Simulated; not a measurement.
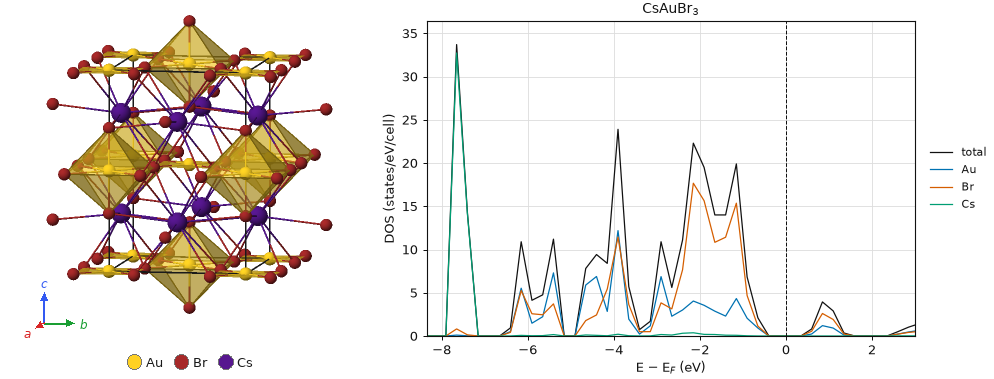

Density of states, beside the structure. Energies are counted from the Fermi level. The partial curves are projected on Löwdin-orthogonalised atomic shells.

The input:

```
crystal:
  lattice:
    - [0.0, 7.740454, 0.0]
    - [7.740454, 0.0, 0.0]
    - [3.870227, 3.870227, -5.64029]
  atoms:
    - { symbol: Au, position: [0.0, 0.0, 0.0] }
    - { symbol: Au, position: [0.5, 0.5, 0.0] }
    - { symbol: Br, position: [0.222, 0.222, 0.0] }
    - { symbol: Br, position: [0.222, 0.778, 0.0] }
    - { symbol: Br, position: [0.778, 0.778, 0.0] }
    - { symbol: Br, position: [0.778, 0.222, 0.0] }
    - { symbol: Br, position: [0.7122, 0.7122, 0.5756] }
    - { symbol: Br, position: [0.2878, 0.2878, 0.4244] }
    - { symbol: Cs, position: [0.75, 0.25, 0.5] }
    - { symbol: Cs, position: [0.25, 0.75, 0.5] }
  symmetry: { tolerance: 0.0003 }
kpoints:
  mp_grid: { grid: [4, 4, 5], shift: [0, 0, 0] }
  band_path:
    path:
      - [0.0, 0.0, 0.0]
      - [0.5, 0.5, 0.5]
      - [0.5, 0.5, 0.25]
      - [0.0, 0.5, 0.0]
      - [0.0, 0.0, 0.0]
      - [0.0, 0.0, -0.5]
      - [0.0, 0.26458181, -0.36770909]
    npoints: 8
magnetization:
  spin_polarized: false
scf:
  occupations: { method: fermi_dirac }
  lower_state_search: "off"
  max_iter: 200
hamiltonian:
  pseudopotentials: { kind: paw }
  xc: pbe
basis:
  ecutwfc: 420
  fft_grid_basis: typed
output:
  forces: true
  stress: true
  eigenvalues: true
  bader: true
  populations: true
  elf: true
  write_potential: true
  volumetric_format: npy
  dos:
    e_range: [-12, 8]
    de: 0.05
    projected: { site_lists: { Au: [Au], Br: [Br], Cs: [Cs] } }
checkpoint:
  read: saved_state
```

Metal or insulator, going by the density of states?

There is a gap; over the k points computed it is 0.91 eV.

What is the character of the states on either side of the gap?

By projected weight, the top eV of the valence band is Br (75 %) and Au (25 %); the bottom eV of the conduction band is Br (70 %) and Au (30 %).

The atoms aren't at rest in this cell (largest force 0.8 eV/Å), so the relaxed material can differ. Spin-orbit coupling is left out, which matters for Au.

Cost: the run behind this (10 atoms in its input) took 2.9 min of wall time on one thread (processor not recorded). The program was a development build.
